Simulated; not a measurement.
# C6H7ClF4O2Ti: one molecule under many settings, part 2 of 2

Gaussian basis; the settings change from run to run. Earlier steps stand in the parts before.

**5. SPW92/ANO-RCC-VTZP**

Options: atoms shaken by 0.15 Å.

in.yaml

```yaml
crystal:
  periodic: [false, false, false]
  atoms:
    - {symbol: C, position_ang: [-1.902708, -2.125551, 1.622433]}
    - {symbol: C, position_ang: [-1.040874, -1.069661, 1.080178]}
    - {symbol: C, position_ang: [-1.628996, -0.105649, -0.191800]}
    - {symbol: C, position_ang: [-0.583607, 0.614031, -0.818861]}
    - {symbol: C, position_ang: [-1.368056, 1.585122, -1.971788]}
    - {symbol: F, position_ang: [-1.495581, 2.668999, -1.765096]}
    - {symbol: F, position_ang: [-0.638782, 1.382278, -2.933646]}
    - {symbol: F, position_ang: [-2.547744, 1.040113, -2.495602]}
    - {symbol: O, position_ang: [0.466714, 1.044950, -1.107859]}
    - {symbol: Ti, position_ang: [1.844734, 0.517642, 0.788348]}
    - {symbol: C, position_ang: [3.034070, 0.308954, -0.382840]}
    - {symbol: F, position_ang: [2.614059, -0.687418, 2.164184]}
    - {symbol: Cl, position_ang: [2.012947, 2.487855, 1.676816]}
    - {symbol: O, position_ang: [0.026375, -0.441580, 1.326923]}
    - {symbol: H, position_ang: [-2.718120, -1.932529, 1.330319]}
    - {symbol: H, position_ang: [-1.988900, -1.684277, 2.731049]}
    - {symbol: H, position_ang: [-1.472148, -3.081871, 1.648717]}
    - {symbol: H, position_ang: [-2.587177, -0.463109, -0.589114]}
    - {symbol: H, position_ang: [3.720349, -0.142758, -0.242787]}
    - {symbol: H, position_ang: [2.561889, -0.890433, -1.151198]}
    - {symbol: H, position_ang: [2.863721, 0.799358, -1.553579]}
basis:
  gaussian: {orbitals: ANO-RCC-VTZP}
hamiltonian: {xc: {name: SPW92}}
output: {forces: true}
```

Command:

```bash
dft run in.yaml --threads 11 --pin off --events-out ev --progress --plain --max-ram 110592MiB --backend cuda --devices 0, --max-vram 75GiB
```

Output, cut to the lines that bear on the results:

```text
Functional definition: SPW92
  name "SPW92"
  cite "Dirac, Proc. Camb. Phil. Soc. 26, 376 (1930) doi:10.1017/S0305004100016108"
  cite "Slater, Phys. Rev. 81, 385 (1951) doi:10.1103/PhysRev.81.385"
  cite "Perdew & Wang, Phys. Rev. B 45, 13244 (1992) doi:10.1103/PhysRevB.45.13244"
[...]
3783 factors; their error is unknown
[...]
mean field -56858.20620950 eV, -2089.5005383229 hartree, gradient 1.4e-5 eV, S^2 0.000000; 1 other end points of the search recorded, 0 dependent functions left out
[...]
reference -56858.20632699 eV, -2089.5005426405 hartree; 67, 67 occupied and 484, 484 virtual orbitals, 3783 factors
Total energy: -56858.20632699 eV, -2089.5005426405 hartree
Relativity: scalar
Atom 0 at    -1.902708    -2.125551     1.622433 Å, force    11.698169     1.418775     7.258159 eV/Å
Atom 1 at    -1.040874    -1.069661     1.080178 Å, force    -0.834894     5.742993    -5.885919 eV/Å
[...]
Atom 11 at     2.614059    -0.687418     2.164184 Å, force    -0.903610     1.982629    -2.489496 eV/Å
Atom 12 at     2.012947     2.487855     1.676816 Å, force     0.115023    -0.020942    -0.261114 eV/Å
Atom 13 at     0.026375    -0.441580     1.326923 Å, force     1.439914    -2.171691     1.792508 eV/Å
Atom 14 at    -2.718120    -1.932529     1.330319 Å, force   -11.682544     1.644402    -4.899851 eV/Å
Atom 15 at    -1.988900    -1.684277     2.731049 Å, force     0.316343    -1.299388    -1.317193 eV/Å
Atom 16 at    -1.472148    -3.081871     1.648717 Å, force     0.354243    -1.638158     0.034540 eV/Å
Atom 17 at    -2.587177    -0.463109    -0.589114 Å, force     0.185293     0.912144    -0.597297 eV/Å
Atom 18 at     3.720349    -0.142758    -0.242787 Å, force    16.982590    -9.323738     3.461781 eV/Å
Atom 19 at     2.561889    -0.890433    -1.151198 Å, force     0.272479     2.678377     2.310034 eV/Å
Atom 20 at     2.863721     0.799358    -1.553579 Å, force     0.986596    -0.541596     3.234064 eV/Å
Dipole moment:    -0.146557    -0.643544    -0.048765 e Å
```

Run time: 8 s. Hardware: 1 × H100 with 11 threads of AMD EPYC 7R13, shared host; peak host memory 1.8 GiB.

Largest force 19.928 eV/Å, dipole 3.18 D.

**6. wB97M-V/def2-SVPD**

Set apart from the defaults: a point charge of -1.00 e beside it.

in.yaml

```yaml
crystal:
  periodic: [false, false, false]
  atoms:
    - {symbol: C, position_ang: [-1.821747, -1.907511, 1.710972]}
    - {symbol: C, position_ang: [-1.009280, -0.910406, 0.959905]}
    - {symbol: C, position_ang: [-1.534155, -0.236606, -0.144504]}
    - {symbol: C, position_ang: [-0.764076, 0.707602, -0.798908]}
    - {symbol: C, position_ang: [-1.338244, 1.470147, -1.999015]}
    - {symbol: F, position_ang: [-1.346126, 2.776298, -1.751194]}
    - {symbol: F, position_ang: [-0.587356, 1.252165, -3.076804]}
    - {symbol: F, position_ang: [-2.586097, 1.094242, -2.282685]}
    - {symbol: O, position_ang: [0.413566, 1.032077, -0.507508]}
    - {symbol: Ti, position_ang: [1.711769, 0.422555, 0.938563]}
    - {symbol: C, position_ang: [2.956896, 0.081855, -0.658076]}
    - {symbol: F, position_ang: [2.686551, -0.586007, 2.008342]}
    - {symbol: Cl, position_ang: [1.986842, 2.454741, 1.738538]}
    - {symbol: O, position_ang: [0.170700, -0.716361, 1.390824]}
    - {symbol: H, position_ang: [-2.810536, -2.044240, 1.277788]}
    - {symbol: H, position_ang: [-1.917323, -1.577150, 2.748366]}
    - {symbol: H, position_ang: [-1.289182, -2.861227, 1.729492]}
    - {symbol: H, position_ang: [-2.540066, -0.439871, -0.475111]}
    - {symbol: H, position_ang: [3.978876, 0.040503, -0.276962]}
    - {symbol: H, position_ang: [2.674052, -0.895366, -1.065918]}
    - {symbol: H, position_ang: [2.840338, 0.852858, -1.419103]}
basis:
  gaussian: {orbitals: def2-SVPD, point_charges: [{charge: -1.00, position_ang: [8.847, -0.060, 0.146]}]}
hamiltonian: {xc: {name: wB97M-V}}
```

The command is unchanged.

Output, cut to the lines that bear on the results:

```text
Functional definition: wB97M-V
  name "wB97M-V"
  cite "Mardirossian & Head-Gordon, J. Chem. Phys. 144, 214110 (2016) doi:10.1063/1.4952647"
  cite "Becke, J. Chem. Phys. 107, 8554 (1997) doi:10.1063/1.475007"
  cite "Vydrov & Van Voorhis, J. Chem. Phys. 133, 244103 (2010) doi:10.1063/1.3521275"
  # Of w^i u^j: cxij and so on, Table III.
[...]
  gx(w, u) = 1 - cx + cx01*u + cx10*w
  gss(w, u) = css00 + css04*u^4 + css10*w + css20*w^2 + css43*w^4*u^3
  gos(w, u) = cos00 + cos10*w + (cos20 + cos21*u)*w^2 + (cos60 + cos61*u)*w^6
[...]
      + integral(e_c_pw_mod_opposite_spin*gos(b97_w_opposite, b97_u_opposite)) + vv10(b, c)
3294 factors; their error is unknown
1058 factors; integrals over basis functions are off by at most 2.1e-5 eV
[...]
mean field -56911.60107432 eV, -2091.4627634126 hartree, gradient 7.5e-5 eV, S^2 0.000000; 0 other end points of the search recorded, 0 dependent functions left out
reference -56911.60117085 eV, -2091.4627669598 hartree; 67, 67 occupied and 308, 308 virtual orbitals, 3294 factors
Total energy: -56911.60117085 eV, -2091.4627669598 hartree
```

Run time: 3.3 s. Hardware: 1 × H100 with 11 threads of AMD EPYC 7R13, shared host; peak host memory 1.2 GiB.

**7. RPBE/def2-SVPD**

Options: high accuracy.

in.yaml: that of step 6 with these lines changed.

```diff
@@ -25,3 +25,4 @@
 basis:
-  gaussian: {orbitals: def2-SVPD, point_charges: [{charge: -1.00, position_ang: [8.847, -0.060, 0.146]}]}
-hamiltonian: {xc: {name: wB97M-V}}
+  gaussian: {orbitals: def2-SVPD}
+hamiltonian: {xc: {name: RPBE}}
+accuracy: high
```

The command is unchanged.

Output:

```text
Functional definition: RPBE
  name "RPBE"
  cite "Hammer, Hansen & Nørskov, Phys. Rev. B 59, 7413 (1999) doi:10.1103/PhysRevB.59.7413"
  cite "Perdew, Burke & Ernzerhof, Phys. Rev. Lett. 77, 3865 (1996) doi:10.1103/PhysRevLett.77.3865"
  parameter kappa = 0.804
  parameter beta = 0.06672455060314922
  exchange = rpbe_x(kappa = kappa, mu = beta*pi^2/3)
  correlation = pbe_c(beta = beta)
7680 factors; integrals over basis functions are off by at most 3.0e-8 eV
mean field evaluation 1: about -56892.1857 eV, gradient 1.1e2 eV
mean field evaluation 2: about -56457.1913 eV, gradient 4.7e2 eV
mean field evaluation 4: about -56738.9390 eV, gradient 2.9e2 eV
mean field evaluation 8: about -56916.6275 eV, gradient 8.1e-3 eV
mean field -56916.62745261 eV, -2091.6474794077 hartree, gradient 3.6e-8 eV, S^2 0.000000; 0 other end points of the search recorded, 0 dependent functions left out
reference -56916.62745979 eV, -2091.6474796715 hartree; 67, 67 occupied and 308, 308 virtual orbitals, 7680 factors
Total energy: -56916.62745979 eV, -2091.6474796715 hartree
```

Wall time 6.5 s (1 × H100 with 11 threads of AMD EPYC 7R13, shared host); peak host memory 1.8 GiB.

**8. B97/def2-TZVPP**

This run has a grid of angular degree 11, finite nuclei.

in.yaml: that of step 7 with these lines changed.

```diff
@@ -25,4 +25,3 @@
 basis:
-  gaussian: {orbitals: def2-SVPD}
-hamiltonian: {xc: {name: RPBE}}
-accuracy: high
+  gaussian: {orbitals: def2-TZVPP, final_grid: {core_spheres: 5, valence_spheres: 4, degree: 11}, nuclear_model: gaussian}
+hamiltonian: {xc: {name: B97}}
```

Launched as before.

Output, cut to the lines that bear on the results:

```text
Functional definition: B97
  name "B97"
  cite "Becke, J. Chem. Phys. 107, 8554 (1997) doi:10.1063/1.475007"
[...]
      + integral(e_c_pw_opposite_spin*poly(b97_u_opposite, cos0, cos1, cos2))
3230 factors; their error is unknown
[...]
mean field -56939.43455855 eV, -2092.4856250916 hartree, gradient 7.0e-5 eV, S^2 0.000000; 0 other end points of the search recorded, 0 dependent functions left out
reference -56939.43458512 eV, -2092.4856260683 hartree; 67, 67 occupied and 509, 509 virtual orbitals, 3230 factors
Total energy: -56939.43458512 eV, -2092.4856260683 hartree
```

Wall time 2.8 s (1 × H100 with 11 threads of AMD EPYC 7R13, shared host); peak host memory 1.1 GiB.

**9. B2PLYP/def2-TZVP**

in.yaml: that of step 8 with these lines changed.

```diff
@@ -25,3 +25,4 @@
 basis:
-  gaussian: {orbitals: def2-TZVPP, final_grid: {core_spheres: 5, valence_spheres: 4, degree: 11}, nuclear_model: gaussian}
-hamiltonian: {xc: {name: B97}}
+  gaussian: {orbitals: def2-TZVP}
+hamiltonian: {xc: {name: B2PLYP}}
+output: {forces: true}
```

The command is unchanged.

Output, cut to the lines that bear on the results:

```text
Functional definition: B2PLYP
  name "B2PLYP"
  cite "Grimme, J. Chem. Phys. 124, 034108 (2006) doi:10.1063/1.2148954"
  cite "Becke, Phys. Rev. A 38, 3098 (1988) doi:10.1103/PhysRevA.38.3098"
  cite "Lee, Yang & Parr, Phys. Rev. B 37, 785 (1988) doi:10.1103/PhysRevB.37.785"
[...]
3412 factors; integrals over basis functions are off by at most 1.2e-3 eV
[...]
mean field -56901.80467428 eV, -2091.1027523512 hartree, gradient 8.5e-6 eV, S^2 0.000000; 0 other end points of the search recorded, 0 dependent functions left out
22 core orbitals not correlated: weight in the atoms' cores, before any rotation towards them, 1.000 or more for the frozen orbitals, at most 0.000 for the correlated occupied ones
reference -56901.80491347 eV, -2091.1027611413 hartree; 45, 45 occupied and 429, 429 virtual orbitals, 3412 factors
second order -99.13268368 eV of doubles, -0.00000000 eV of singles
[...]
Atom 11 at     2.686551    -0.586007     2.008342 Å, force     0.179037    -0.176500     0.187338 eV/Å
Atom 12 at     1.986842     2.454741     1.738538 Å, force     0.035920     0.143971     0.059666 eV/Å
Atom 13 at     0.170700    -0.716361     1.390824 Å, force     0.301097    -0.027523     0.191565 eV/Å
Atom 14 at    -2.810536    -2.044240     1.277788 Å, force     0.047058     0.000442     0.026696 eV/Å
Atom 15 at    -1.917323    -1.577150     2.748366 Å, force    -0.009808    -0.019476    -0.056255 eV/Å
Atom 16 at    -1.289182    -2.861227     1.729492 Å, force    -0.041331     0.044010    -0.006799 eV/Å
Atom 17 at    -2.540066    -0.439871    -0.475111 Å, force     0.067105     0.010654     0.024904 eV/Å
Atom 18 at     3.978876     0.040503    -0.276962 Å, force    -0.039516     0.001174    -0.022856 eV/Å
Atom 19 at     2.674052    -0.895366    -1.065918 Å, force     0.002425     0.030009     0.023730 eV/Å
Atom 20 at     2.840338     0.852858    -1.419103 Å, force     0.012491    -0.038595     0.032122 eV/Å
Dipole moment:    -0.806004    -0.658468    -0.068504 e Å
```

Wall time 6.5 s (1 × H100 with 11 threads of AMD EPYC 7R13, shared host); peak host memory 4.3 GiB.

Largest force 0.411 eV/Å, dipole 5.01 D.

**10. All runs side by side**

```
               level  charge  multiplicity               geometry  functions  energy (eV)   time
      r2SCAN/pcseg-2       0             1                relaxed        548   -56940.137    4 s
rPW86-PBE/def2-TZVPP       0             1                relaxed        576   -57015.691  3.1 s
       PBE/def2-TZVP       0             1                relaxed        496   -56917.704  2.1 s
  SPW92/ANO-RCC-VTZP       0             1                 shaken        551   -56858.206    8 s
   wB97M-V/def2-SVPD       0             1  relaxed, point charge        375   -56911.601  3.3 s
      RPBE/def2-SVPD       0             1                relaxed        375   -56916.627  6.5 s
      B97/def2-TZVPP       0             1                relaxed        576   -56939.435  2.8 s
    B2PLYP/def2-TZVP       0             1                relaxed        496   -56928.571  6.5 s
```

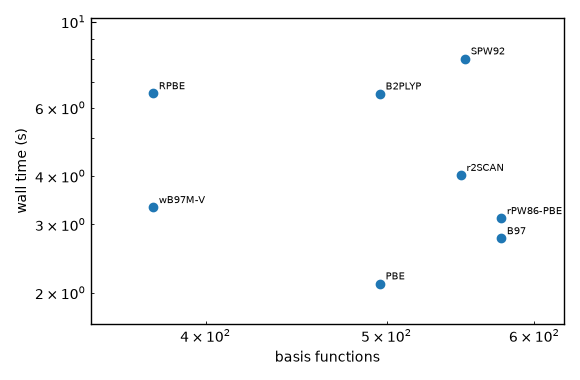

Wall time against the number of basis functions (shared host).

**11. Summary of results**

What follows sums up all 2 parts.

| quantity | value |
| --- | --- |
| runs | 8 |
| quickest | PBE/def2-TZVP, 2.1 s |
| slowest | SPW92/ANO-RCC-VTZP, 8 s |
| spread of total energies, same state and geometry | 99.1 eV |
| dipole, same state and geometry | 4.83 to 5.12 D |

In words: Run time spans a factor of 4, from PBE/def2-TZVP to SPW92/ANO-RCC-VTZP. The jobs differ in tasks and options as well as level. Total energies at one charge and spin differ by 99 eV between levels, so only differences within one level mean anything. At the PBE0-D4/def2-TZVP geometry and in the same state, runs without warnings or point charges leave forces up to 1.41 eV/Å (rPW86-PBE/def2-TZVPP), against 19.9 eV/Å where the atoms were moved. At that geometry and state the dipole changes by 6 % between the lowest and highest value.
